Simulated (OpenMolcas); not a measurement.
**Multiconfigurational calculation, with input and output: V³⁺**

- system: V³⁺, among 4 point charges of −2 e at 1.95 Å, tetrahedron (Td), whose field is part of the energies.
- method: state-averaged CASSCF, active space 2 electrons in the shell 3d, basis ANO-RCC-VDZP, DKH2 scalar Hamiltonian, spin-orbit coupling by RASSI with atomic mean-field integrals (OpenMolcas)

### Input file
```
&GATEWAY
Coord
1

V 0.0 0.0 0.0
Basis=ANO-RCC-VDZP
Group=NoSym
NoMove
AngMom=0.0 0.0 0.0
AMFI
XField
4 Angstrom 0
1.125833 1.125833 1.125833 -2.000000
1.125833 -1.125833 -1.125833 -2.000000
-1.125833 1.125833 -1.125833 -2.000000
-1.125833 -1.125833 1.125833 -2.000000
&SEWARD
&RASSCF
FileOrb=start.orb
Symmetry=1
Spin=3
nActEl=2 0 0
Inactive=9
Ras2=5
CIRoot=10 10 1
SDav=10
CIMx=300
Iter=120 100
PrWF=0.3
OrbListing=Nothing
MaxOrb=0
>>> COPY $Project.JobIph JOB001
&RASSCF
FileOrb=start.orb
Symmetry=1
Spin=1
nActEl=2 0 0
Inactive=9
Ras2=5
CIRoot=15 15 1
SDav=15
CIMx=300
Iter=120 100
PrWF=0.3
OrbListing=Nothing
MaxOrb=0
>>> COPY $Project.JobIph JOB002
&RASSI
NrOfJobIphs=2 10 15
1 2 3 4 5 6 7 8 9 10
1 2 3 4 5 6 7 8 9 10 11 12 13 14 15
IphNames
JOB001
JOB002
EJob
SpinOrbit
DIPRint=1.0
SOCoupling=1000.0
Subsets=2
Property=9
'ANGMOM' 1 'ANGMOM' 2 'ANGMOM' 3 'MLTPL  1' 1 'MLTPL  1' 2 'MLTPL  1' 3
'AMFI' 1 'AMFI' 2 'AMFI' 3
SOProperty=3
'ANGMOM' 1 'ANGMOM' 2 'ANGMOM' 3
```

The file start.orb holds starting orbitals from an earlier step. A driver script formed the levels outside the program, from RASSI's spin-orbit matrix and the active-space energies, averaged over the components of each term or state.

Launched with:
```bash
OMP_NUM_THREADS=1 MOLCAS_MEM=1689 MOLCAS_PROJECT=a pymolcas a.inp > a.log  # once for each step of the input, in one work folder
```

### Output (extracts)
```
--- SEWARD ---
Basis set label: V.ANO-RCC...5S4P2D1F.

      Electronic valence basis set:
      ------------------
      Associated Effective Charge  23.000000 au
      Associated Actual Charge     23.000000 au
      Nuclear Model: Point charge

      Shell  nPrim  nBasis  Cartesian Spherical Contaminant
         s      21       5        X
         p      15       4        X
         d      10       2                 X
         f       6       1                 X
                  Relativistic Douglas-Kroll-Hess integrals:
                    - DKH order of Hamiltonian: 2
                    - DKH order of Properties : 0
                  Atomic mean-field integrals
--- RASSCF ---
Wave function specifications:
      -----------------------------

      Number of closed shell electrons          18
      Number of electrons in active shells       2
      Max number of holes in RAS1 space          0
      Max nr of electrons in RAS3 space          0
      Number of inactive orbitals                9
      Number of active orbitals                  5
      Number of secondary orbitals              20
      Spin quantum number                      1.0
      State symmetry                             1
Orbital specifications:
      -----------------------

      Symmetry species                           1
                                                 a
      Frozen orbitals                            0
      Inactive orbitals                          9
      Active orbitals                            5
      RAS1 orbitals                              0
      RAS2 orbitals                              5
      RAS3 orbitals                              0
      Secondary orbitals                        20
      Deleted orbitals                           0
      Number of basis functions                 34
      Number of CSFs                            10
      Number of root(s) required                10
      Iter CI   SX   CI       RASSCF       Energy    max ROT     max BLB   max BLB  Level Ln srch  Step   QN
          iter iter root      energy       change     param      element    value   shift minimum  type update
 Nr of preliminary CI iterations:   1
        1   1    7    0  -952.70966134    0.00E+00  -1.85E-01*   7  20 1 -3.26E-01*  0.51   0.00    SX    NO
        2   1    7    0  -952.86977257   -1.60E-01* -2.38E-02    9  22 1  7.00E-02*  0.66   0.00    SX    NO
        3   1    6    0  -952.87495987   -5.19E-03*  9.80E-03    9  22 1  1.63E-02*  0.66   0.00    SX    NO
        4   1    6    0  -952.87552763   -5.68E-04* -3.66E-03    8  21 1  5.68E-03*  0.66   0.00    SX    NO
        5   1    6    0  -952.87559626   -6.86E-05* -1.99E-03    8  21 1  1.88E-03*  0.67   1.55    LS   YES
        6   1    5    0  -952.87560610   -9.85E-06* -1.81E-04    8  13 1  4.61E-04*  0.67   1.01    QN   YES
        7   1    5    0  -952.87560648   -3.78E-07*  1.12E-04    8  13 1  2.10E-04*  0.67   1.62    LS   YES
        8   1    5    0  -952.87560655   -6.51E-08* -3.56E-05    8  13 1  5.47E-05   0.67   1.00    QN   YES
        9   1    4    0  -952.87560656   -8.15E-09  -1.64E-05    7  11 1  2.24E-05   0.67   1.53    QN   YES
      Convergence after  9 iterations
       10   1    4    0  -952.87560656   -1.36E-09  -1.64E-05    7  17 1  1.27E-06   0.67   1.53    QN   YES
      Natural orbitals and occupation numbers for root  1
      sym 1:   0.000000   0.000000   1.000000   0.000000   1.000000
      Natural orbitals and occupation numbers for root  2
      sym 1:   0.245518   0.754482   0.754482  -0.000000   0.245518
      Natural orbitals and occupation numbers for root  3
      sym 1:   0.777098   0.000000   0.222902   0.777098   0.222902
::    RASSCF root number  1 Total energy:   -952.91059353
::    RASSCF root number  2 Total energy:   -952.89983302
::    RASSCF root number  3 Total energy:   -952.89983302
::    RASSCF root number  4 Total energy:   -952.89983302
::    RASSCF root number  5 Total energy:   -952.89148004
::    RASSCF root number  6 Total energy:   -952.89148004
::    RASSCF root number  7 Total energy:   -952.89148004
::    RASSCF root number  8 Total energy:   -952.82384429
::    RASSCF root number  9 Total energy:   -952.82384429
::    RASSCF root number 10 Total energy:   -952.82384429
--- RASSCF ---
Wave function specifications:
      -----------------------------

      Number of closed shell electrons          18
      Number of electrons in active shells       2
      Max number of holes in RAS1 space          0
      Max nr of electrons in RAS3 space          0
      Number of inactive orbitals                9
      Number of active orbitals                  5
      Number of secondary orbitals              20
      Spin quantum number                      0.0
      State symmetry                             1
Orbital specifications:
      -----------------------

      Symmetry species                           1
                                                 a
      Frozen orbitals                            0
      Inactive orbitals                          9
      Active orbitals                            5
      RAS1 orbitals                              0
      RAS2 orbitals                              5
      RAS3 orbitals                              0
      Secondary orbitals                        20
      Deleted orbitals                           0
      Number of basis functions                 34
      Number of CSFs                            15
      Number of root(s) required                15
      Iter CI   SX   CI       RASSCF       Energy    max ROT     max BLB   max BLB  Level Ln srch  Step   QN
          iter iter root      energy       change     param      element    value   shift minimum  type update
 Nr of preliminary CI iterations:   1
        1   1    6    0  -952.80393160    0.00E+00  -1.10E-02   10  23 1 -5.80E-03*  0.67   0.00    SX    NO
        2   1    6    0  -952.80461495   -6.83E-04* -3.08E-03    7  20 1 -6.31E-03*  0.66   0.00    SX    NO
        3   1    6    0  -952.80470530   -9.04E-05*  1.54E-03    7  20 1 -2.31E-03*  0.65   0.00    SX    NO
        4   1    5    0  -952.80472165   -1.63E-05*  8.03E-04    7  20 1 -9.31E-04*  0.65   0.00    SX    NO
        5   1    5    0  -952.80472489   -3.24E-06*  6.69E-04    7  20 1 -3.82E-04*  0.65   1.84    LS   YES
        6   1    5    0  -952.80472574   -8.48E-07* -9.62E-05    7  20 1  7.59E-05   0.65   1.00    QN   YES
        7   1    4    0  -952.80472577   -3.49E-08* -6.46E-05    7  20 1  3.03E-05   0.65   1.69    QN   YES
        8   1    3    0  -952.80472578   -7.01E-09  -7.15E-07    7  17 1 -2.04E-06   0.65   1.00    QN   YES
      Convergence after  8 iterations
        9   1    3    0  -952.80472578   -4.43E-12  -7.15E-07    7  17 1 -6.09E-07   0.65   1.00    QN   YES
      Natural orbitals and occupation numbers for root  1
      sym 1:   0.096263   0.034782   0.246772   0.811092   0.811092
      Natural orbitals and occupation numbers for root  2
      sym 1:   0.217096   0.005106   0.155615   0.811092   0.811092
      Natural orbitals and occupation numbers for root  3
      sym 1:   0.544377   0.651358   0.024341   0.335909   0.444016
::    RASSCF root number  1 Total energy:   -952.84343661
::    RASSCF root number  2 Total energy:   -952.84343661
::    RASSCF root number  3 Total energy:   -952.83439844
::    RASSCF root number  4 Total energy:   -952.83439844
::    RASSCF root number  5 Total energy:   -952.83439844
::    RASSCF root number  6 Total energy:   -952.80812171
::    RASSCF root number  7 Total energy:   -952.80512483
::    RASSCF root number  8 Total energy:   -952.80512483
::    RASSCF root number  9 Total energy:   -952.80512483
::    RASSCF root number 10 Total energy:   -952.80067328
::    RASSCF root number 11 Total energy:   -952.80067328
::    RASSCF root number 12 Total energy:   -952.79742877
::    RASSCF root number 13 Total energy:   -952.79742877
::    RASSCF root number 14 Total energy:   -952.79742877
::    RASSCF root number 15 Total energy:   -952.66368908
--- RASSI ---
SPIN-FREE ENERGIES:
  (Shifted by EMIN (a.u.) =       -952.9105935335)

 SF State       Relative EMIN(au)   Rel lowest level(eV)    D:o, cm**(-1)      L_eff

     1             0.0000000000        0.0000000000              0.0000         3.0
     2             0.0107605137        0.2928084938           2361.6598         3.0
     3             0.0107605137        0.2928084938           2361.6598         3.0
     4             0.0107605137        0.2928084938           2361.6598         3.0
     5             0.0191134947        0.5201046871           4194.9272         3.0
     6             0.0191134947        0.5201046871           4194.9272         3.0
     7             0.0191134947        0.5201046871           4194.9272         3.0
    11             0.0671569201        1.8274328927          14739.2403         2.2
    12             0.0671569201        1.8274328927          14739.2403         2.2
    13             0.0761950968        2.0733742088          16722.8908         2.1
    14             0.0761950968        2.0733742088          16722.8908         2.1
    15             0.0761950968        2.0733742088          16722.8908         2.1
    10             0.0867492476        2.3605672843          19039.2591         1.0
     8             0.0867492476        2.3605672843          19039.2591         1.0
     9             0.0867492476        2.3605672843          19039.2591         1.0
    16             0.1024718217        2.7884003199          22489.9653         4.0
    17             0.1054687022        2.8699495918          23147.7045         4.0
    18             0.1054687022        2.8699495918          23147.7045         4.0
    19             0.1054687022        2.8699495918          23147.7045         4.0
    20             0.1099202518        2.9910824292          24124.7068         3.9
    21             0.1099202518        2.9910824292          24124.7068         3.9
    22             0.1131647676        3.0793702009          24836.7957         3.9
    23             0.1131647676        3.0793702009          24836.7957         3.9
    24             0.1131647676        3.0793702009          24836.7957         3.9
    25             0.2469044518        6.7186124031          54189.2635         0.1
     Dipole printing threshold changed to   1.00000000E+00

++ Dipole transition strengths (spin-free states):
   -----------------------------------------------
     for osc. strength at least  1.00000000E+00

  ( Max oscillator strength is only    2.4399808792938677E-005 )
--
Eigenvalues of complex Hamiltonian:
   -----------------------------------
  (Shifted by EMIN (a.u.) =       -952.9105935335)

 SO State       Relative EMIN(au)   Rel lowest level(eV)    D:o, cm**(-1)     J-value

     1            -0.0001899833        0.0000000000              0.0000         2.4
     2            -0.0001899833        0.0000000000              0.0000         2.4
     3            -0.0001899833        0.0000000000              0.0000         2.4
     4             0.0102829654        0.2849834522           2298.5466         2.4
     5             0.0105692673        0.2927741235           2361.3826         2.5
     6             0.0105692673        0.2927741235           2361.3826         2.6
     7             0.0105692673        0.2927741235           2361.3826         2.5
     8             0.0106308433        0.2944496919           2374.8969         2.4
     9             0.0106308433        0.2944496919           2374.8969         2.4
    10             0.0108986932        0.3017382575           2433.6832         2.6
    11             0.0108986932        0.3017382575           2433.6832         2.6
    12             0.0108986932        0.3017382575           2433.6832         2.6
    13             0.0184979314        0.5085240633           4101.5232         2.4
    14             0.0184979314        0.5085240633           4101.5232         2.4
    15             0.0184979314        0.5085240633           4101.5232         2.4
    16             0.0187094907        0.5142808874           4147.9551         2.5
    17             0.0187094907        0.5142808874           4147.9551         2.7
    18             0.0199223745        0.5472851355           4414.1523         3.3
    19             0.0199223745        0.5472851355           4414.1523         3.3
    20             0.0199223745        0.5472851355           4414.1523         2.2
    21             0.0205393593        0.5640741465           4549.5648         3.2
    22             0.0671178803        1.8315402723          14772.3685         1.8
    23             0.0671178803        1.8315402723          14772.3685         1.6
    24             0.0760472026        2.0745195123          16732.1283         1.8
    25             0.0760472026        2.0745195123          16732.1283         1.3
    26             0.0760472026        2.0745195123          16732.1283         1.7
    27             0.0857550613        2.3386838053          18862.7570         0.1
    28             0.0862693349        2.3526779017          18975.6270         0.7
    29             0.0862693349        2.3526779017          18975.6270         0.7
    30             0.0862693349        2.3526779017          18975.6270         1.0
    31             0.0873064896        2.3809003195          19203.2561         2.0
    32             0.0873064896        2.3809003195          19203.2561         1.0
    33             0.0874054721        2.3835937695          19224.9803         1.8
    34             0.0874054721        2.3835937695          19224.9803         1.8
    35             0.0874054721        2.3835937695          19224.9803         1.1
    36             0.1024839433        2.7938998736          22534.3222         3.2
    37             0.1054791039        2.8754023460          23191.6840         3.8
    38             0.1054791039        2.8754023460          23191.6840         1.7
    39             0.1054791039        2.8754023460          23191.6840         3.7
    40             0.1099357241        2.9966731582          24169.7990         3.4
    41             0.1099357241        2.9966731582          24169.7990         2.7
Weights of the five most important spin-orbit-free states for each spin-orbit state.

 SO State  Total energy (au)           Spin-free states, spin, and weights
 -------------------------------------------------------------------------------------------------------
    1        -0.000190       1 1.0  0.9833    2 1.0  0.0068    4 1.0  0.0067    3 1.0  0.0031   14 0.0  0.0001
    2        -0.000190       1 1.0  0.9833    3 1.0  0.0064    2 1.0  0.0052    4 1.0  0.0050   14 0.0  0.0001
    3        -0.000190       1 1.0  0.9833    3 1.0  0.0071    4 1.0  0.0049    2 1.0  0.0045   13 0.0  0.0001
    4         0.010283       3 1.0  0.3333    2 1.0  0.3333    4 1.0  0.3333    7 1.0  0.0000    6 1.0  0.0000
    5         0.010569       4 1.0  0.4832    3 1.0  0.2548    2 1.0  0.2312    1 1.0  0.0165    7 1.0  0.0060
    6         0.010569       4 1.0  0.4843    2 1.0  0.2548    3 1.0  0.2300    1 1.0  0.0165    6 1.0  0.0069
    7         0.010569       3 1.0  0.4843    2 1.0  0.4832    1 1.0  0.0165    7 1.0  0.0068    5 1.0  0.0051
    8         0.010631       4 1.0  0.6199    2 1.0  0.1697    3 1.0  0.1671    7 1.0  0.0206    5 1.0  0.0176
    9         0.010631       3 1.0  0.4707    2 1.0  0.4681    6 1.0  0.0239    4 1.0  0.0179    5 1.0  0.0109
   10         0.010899       3 1.0  0.4688    4 1.0  0.2707    2 1.0  0.2497    5 1.0  0.0048    6 1.0  0.0034
   11         0.010899       2 1.0  0.4046    4 1.0  0.3526    3 1.0  0.2321    5 1.0  0.0041    7 1.0  0.0035
   12         0.010899       4 1.0  0.3659    2 1.0  0.3350    3 1.0  0.2883    7 1.0  0.0047    6 1.0  0.0041
```

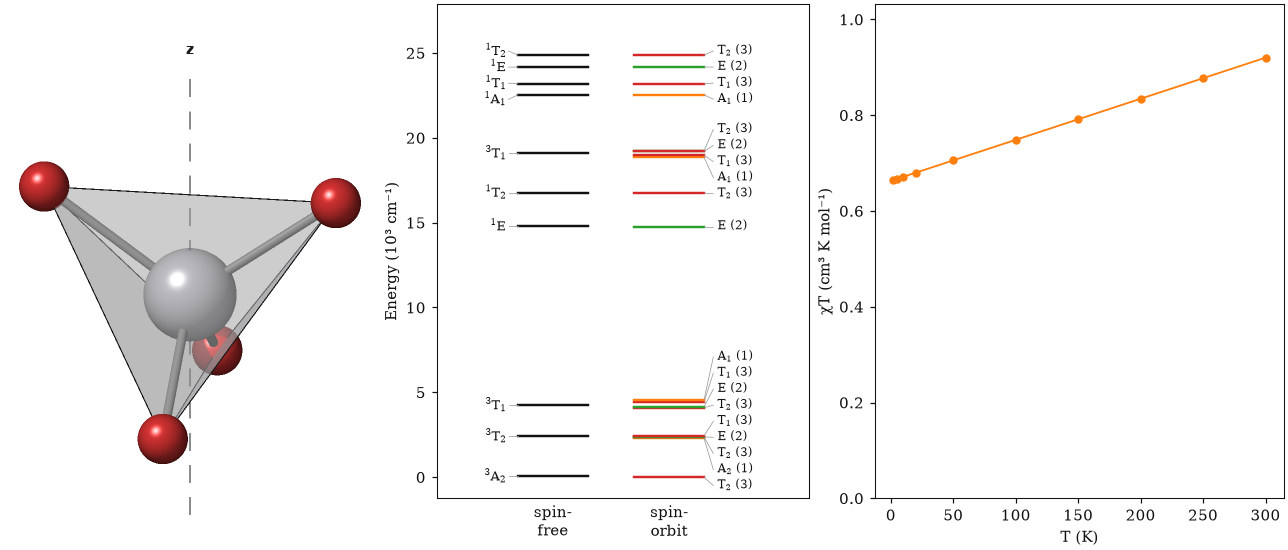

Figure 1. V³⁺ (3d²) among 4 point charges of −2 e at 1.95 Å, arranged as: tetrahedron (Td), with its levels and susceptibility. Labels give the representation in O, Td, D4 or D3 as the site allows (double group for half-integer spin) where it could be assigned and, in brackets, the degeneracy; spin-free states, where drawn, share the zero of the spin-orbit levels. Powder susceptibility by Van Vleck's formula. The ground level is T₂, 3-fold degenerate, 100 % from states of spin multiplicity 3. The next level lies at 2,300 cm⁻¹ (A₂). The lowest spin-free state is ³A₂, from the free-ion F term; of the same spin there follow at 2,360 cm⁻¹ (³T₂), 4,190 cm⁻¹ (³T₁) and 19,000 cm⁻¹ (³T₁) above it. A ligand-field fit to the spin-free states gives |10Dq| = 2,420 cm⁻¹, B = 1,070 and C = 4,000 cm⁻¹ (rms misfit 70 cm⁻¹). χT is 0.665 cm³ K mol⁻¹ at 2 K and 0.920 at 300 K, an effective moment of 2.71 μB.

### Summary

- outcome: converged
- energy of the lowest spin-free term: −952.91059 hartree
- energy of the lowest spin-orbit level: −952.91078 hartree
- largest spread among components of a term: 0.0 cm⁻¹
- hardware: 1 CPU thread, shared host
- wall time: 5.1 s

### Remarks

Without dynamic correlation the splittings between terms come out too large, often by 20 to 50 %. Caveats: point charges lack covalency, field too small at true ligand charges.
